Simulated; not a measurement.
# A series of single points on KI

System: KI (Fm-3m, 2 atoms in the cell).
Method: DFT, r2SCAN, PAW with the program's default frozen-core files, scalar-relativistic; levels at fixed fractional wave vectors of a strained or displaced cell, no spin polarisation.

The 5 runs differ only in the geometry, by a strain of the cell at fixed fractional positions. Against run 3, the strain is εxx = η, εyy = η and εzz = −0.23 η. The structure derives from an entry of the Crystallography Open Database.

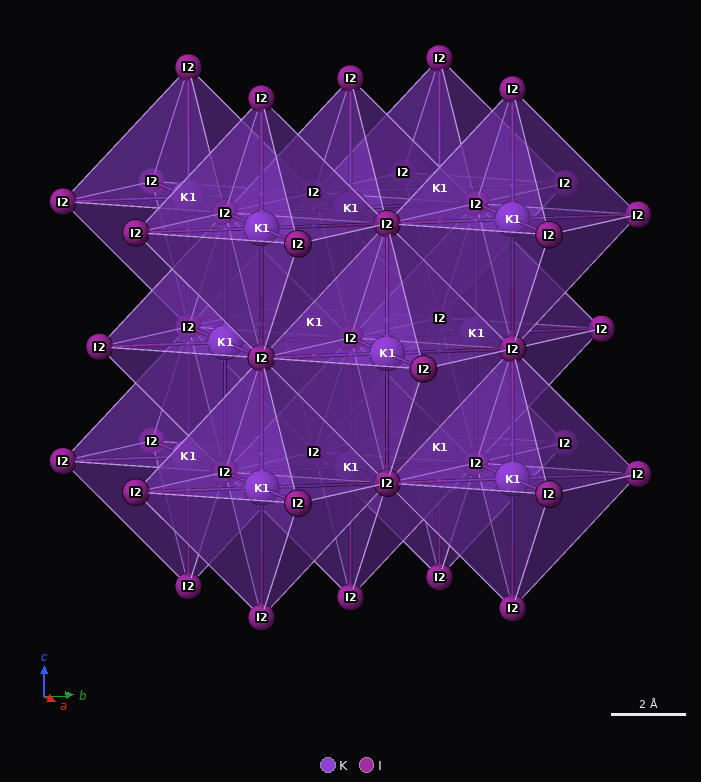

Figure 1. The structure of run 3 (polyhedral view of the cell 4 times as large as that of the calculation, set on its symmetry axes, seen slightly off an axis; polyhedra are completed across the faces of the cell; atoms are numbered from 1 in the order of the input).

### Input of run 3
```yaml
crystal:
  lattice:
    - [3.545954843, 3.545954843, 0.0]
    - [-3.545954843, 3.545954843, 0.0]
    - [0.0, 3.545954843, 3.545954843]
  atoms:
    - { symbol: K, position: [0.0, 0.0, 0.0] }
    - { symbol: I, position: [0.5, 0.5, 0.0] }
kpoints:
  mp_grid: { grid: [6, 6, 6] }
scf:
  occupations: { method: fixed }
  convergence: { dr2_threshold: 1.0e-10 }
hamiltonian:
  xc: r2scan
  pseudopotentials: { kind: paw }
output:
  forces: true
  stress: true
  eigenstates:
    kpoints:
      - [0.0, 0.0, 0.0]
      - [-0.5, -0.5, -0.5]
      - [-0.5, 0.5, 0.0]
      - [0.0, 0.0, -0.5]
      - [0.0, -0.5, -0.5]
      - [0.0, 0.5, 0.0]
      - [-0.5, 0.0, 0.0]
      - [-0.5, 0.0, -0.5]
  eigenvalues: true
```

Command:
```bash
dft run input.yaml --threads 1 --pin off --max-ram 3072MiB --backend cpu --events-out ev --progress --plain --runs-dir out
```

Lattice vectors (Å) and fractional positions of run 3:
```
   3.545955    3.545955    0.000000
  -3.545955    3.545955    0.000000
   0.000000    3.545955    3.545955
K   0.000000  0.000000  0.000000
I   0.500000  0.500000  0.000000
```

Run 4 differs from it as follows:
```diff
-    - [3.545954843, 3.545954843, 0.0]
-    - [-3.545954843, 3.545954843, 0.0]
-    - [0.0, 3.545954843, 3.545954843]
+    - [3.58141439143, 3.58141439143, 0.0]
+    - [-3.58141439143, 3.58141439143, 0.0]
+    - [0.0, 3.58141439143, 3.53810149844]
```

### Results, with one run withheld

```tsv
run	strain parameter η (%)	free energy per atom, from the lowest run given (meV)	pressure (GPa)	gap on the mesh (eV)
1	−1.9978	4.05	0.52	4.67
2	−1.0001	0.97	0.24	4.63
3	0.0000	0.00	0.00	4.58
4	0.9989	?	?	?
5	1.9999	3.33	−0.37	4.49
```

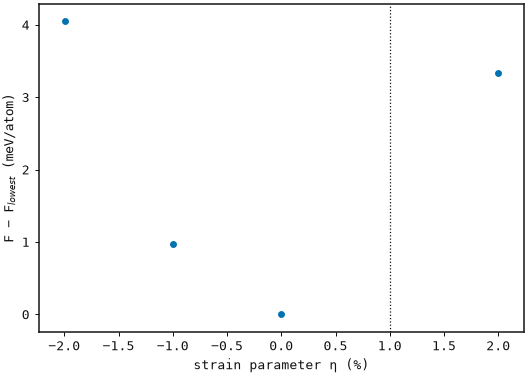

Figure 2. Free energy per atom of the runs given; the dotted line marks run 4.

What should run 4 give?

A quadratic polynomial in the coordinate, fitted to the 4 runs given, misses them by at most 0.08 meV per atom. With x = η + 0.2495, it reads F = 0.041976 − 0.63921 x + 0.93595 x² (meV per atom). At run 4 it gives 0.70 meV per atom, and the run itself gives 0.86. The fit has its minimum at η = 0.0920 %. The gap on the mesh goes, without turning, from 4.67 eV in run 1 to 4.49 eV in run 5; run 4 has 4.54 eV. These are gaps of this functional on this mesh, which can miss the band edges; they aren't the measured gap.

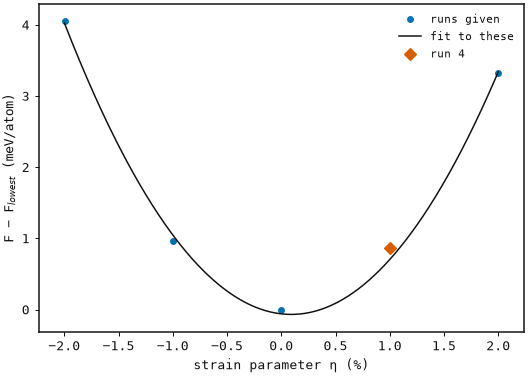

Figure 3. The fit and the withheld run.

### Output, shortened to warnings, some set-up lines, iterations and results (run 4)
```
Basis set: ecut = 500 eV, 2277 PW (Γ), exchange–correlation on 160×160×160 points (64 copies of the dense FFT grid, shifted against one another)
Symmetry: 16 space group operations
k-points: 30 of 216
Initial density: superposition of atomic densities (neutral atoms: chi_scale 0, normalization atom), corrected by the library's trained network
[...]
SCF iter   1: F=—  HF=-9073.911186 eV  |F-HF|=—  |Δ(HF+E_count)|=         —  Δρ=2.47e-3  dr2=3.54e-3  dr2_τ=6.21e-4  ethr=1.77e-3  ⟨swp⟩=5.2  Hψ=2465  notcnv=0  defer=54
SCF iter   2: F=—  HF=-9073.919566 eV  |F-HF|=—  |Δ(HF+E_count)|=   8.38e-3  Δρ=9.68e-4  dr2=3.89e-4  dr2_τ=3.90e-5  ethr=1.36e-5  ⟨swp⟩=3.9  Hψ=1178  notcnv=0  defer=60
SCF iter   3: F=—  HF=-9073.919703 eV  |F-HF|=—  |Δ(HF+E_count)|=   1.37e-4  Δρ=2.34e-4  dr2=2.03e-5  dr2_τ=3.74e-6  ethr=1.49e-6  ⟨swp⟩=2.0  Hψ=961  notcnv=0  defer=59
SCF iter   4: F=—  HF=-9073.919725 eV  |F-HF|=—  |Δ(HF+E_count)|=   2.28e-5  Δρ=7.65e-5  dr2=8.63e-6  dr2_τ=3.67e-7  ethr=7.79e-8  ⟨swp⟩=2.0  Hψ=953  notcnv=0  defer=59
SCF iter   5: F=—  HF=-9073.919722 eV  |F-HF|=—  |Δ(HF+E_count)|=   3.10e-6  Δρ=9.17e-6  dr2=6.96e-8  dr2_τ=1.14e-8  ethr=3.32e-8  ⟨swp⟩=2.0  Hψ=900  notcnv=0  defer=54
SCF iter   6: F=—  HF=-9073.919722 eV  |F-HF|=—  |Δ(HF+E_count)|=   5.90e-8  Δρ=2.36e-6  dr2=3.66e-9  dr2_τ=3.55e-10  ethr=2.68e-10  ⟨swp⟩=2.0  Hψ=900  notcnv=0  defer=49
SCF iter   7: F=—  HF=-9073.919722 eV  |F-HF|=—  |Δ(HF+E_count)|=  6.18e-10  Δρ=5.76e-7  dr2=5.16e-10  dr2_τ=1.78e-11  ethr=1.41e-11  ⟨swp⟩=2.0  Hψ=900  notcnv=0  defer=48
SCF iter   8: F=-9073.919722 eV  HF=-9073.919722 eV  |F-HF|=1.06e-10  |Δ(HF+E_count)|=  1.66e-10  Δρ=2.37e-7  dr2=8.07e-11  dr2_τ=4.91e-13  ethr=1.00e-12  ⟨swp⟩=8.0  Hψ=2850  …
SCF 1 converged in 8 iterations: F = -9073.919722 eV  dr2 = 8.07e-11
NSCF: frozen V_eff on 8 k-points
SCF converged after 8 iterations
Free energy (F): -9073.919722 eV
Harris-Foulkes:  -9073.919722 eV  (|F-HF|=1.06e-10)
Internal energy: -9073.919722 eV  (E = F + TS)
E sigma→0 (E₀):  -9073.919722 eV
Fermi energy:    1.703988 eV
--- Per-component energies (eV) ---
  E_band       = -549.397445
  E_kinetic    = 442.449108
  E_local      = -2862.315364  (includes V_loc(G=0)·N_el)
  E_nonlocal   = -77.412787
  E_hartree    = 1354.455541
  E_xc         = -254.931217
  E_vxc        = -326.245374  (∫ρ·V_xc dr)
  E_paw        = -5627.497239  (= ΣΔE_a)
  E_vpaw       = -454.342987  (= ΣTr[D̂ρ^β])
  E_aug_tail   = -0.000035  (compensation charges beyond the density's cutoff)
  E_vtau       = 19.558393  (kinetic-family band-sum trace: ∫τ·v_τ [+ j·A + Jᵃ·Aᵃ] dr)
  E_ewald      = -2048.544598
  E_core_change = -0.123132  (= ΣΔE_core)
  E_smearing   = -0.000000  (= −TS)
  E_closure    = -0.000000  (closes the sum)
  Σ components = -9073.919722   (vs F -9073.919722, Δ=0.00e0)
--- Forces (eV/Å), atoms counted from 1 ---
  atom   1  K     -0.00000000     0.00000000     0.00000000
  atom   2  I     -0.00000000    -0.00000000     0.00000000
  max |Σ_I F_I| component: 6.63e-29 eV/Å
--- Stress (GPa, compression-positive) ---
       -0.303584       0.000000       0.000000
       -0.000000      -0.303584      -0.000000
        0.000000      -0.000000       0.002756
  P = ⅓ Tr σ = -0.2015 GPa (-2.015 kbar)
```

Run times: 5 timed runs behind this (inputs of 2 atoms) took 4.8 to 6.6 s of wall time each (median 6.5 s), on one thread of Intel Xeon Platinum 8488C (Sapphire Rapids). The hosts were shared, so the times are rough. The program was a development build.
